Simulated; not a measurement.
# The band structure of AgCl

AgCl (space group Cmcm, No. 63); a = 3.742 Å, b = 11.113 Å and c = 3.924 Å. These bands were calculated with the LDA functional (a plane-wave cutoff of 420 eV and 6 × 6 × 8 k-points). Dots are the computed points. Zero is the top of the valence band.

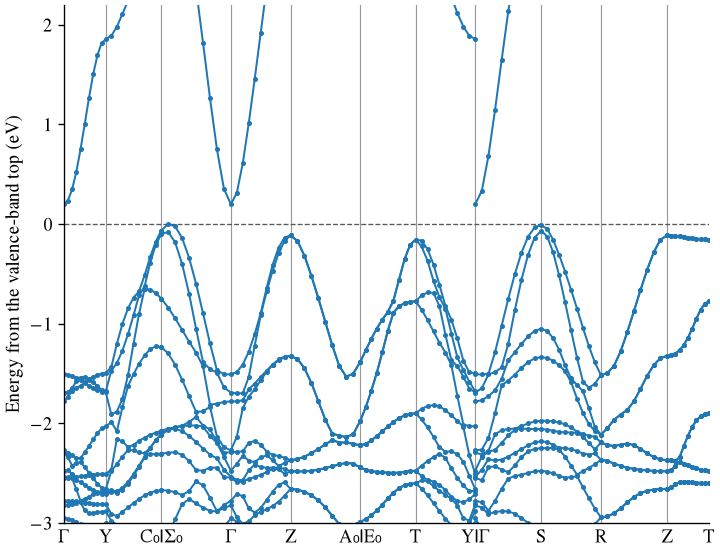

**Where on the path does the valence band peak?** Between Σ₀ and Γ (about 10 % of the way from Σ₀). Another maximum, at S, lies only 11 meV lower.

**Where does the lowest empty state lie?** At Γ.

**Is the gap on this path direct, and how large is it?** Indirect, 0.20 eV; the smallest vertical gap is 1.71 eV.

LDA as a rule gives too small a gap, so the measured one is probably larger. Spin–orbit coupling isn't included. AgCl normally takes another structure (Fm3̄m).

Measured cost: 6.4 s on 4 threads of Arm Neoverse V2, shared host (SCF and bands, LDA, AgCl, 4 atoms, k-mesh 6×6×8, cutoff 420 eV).
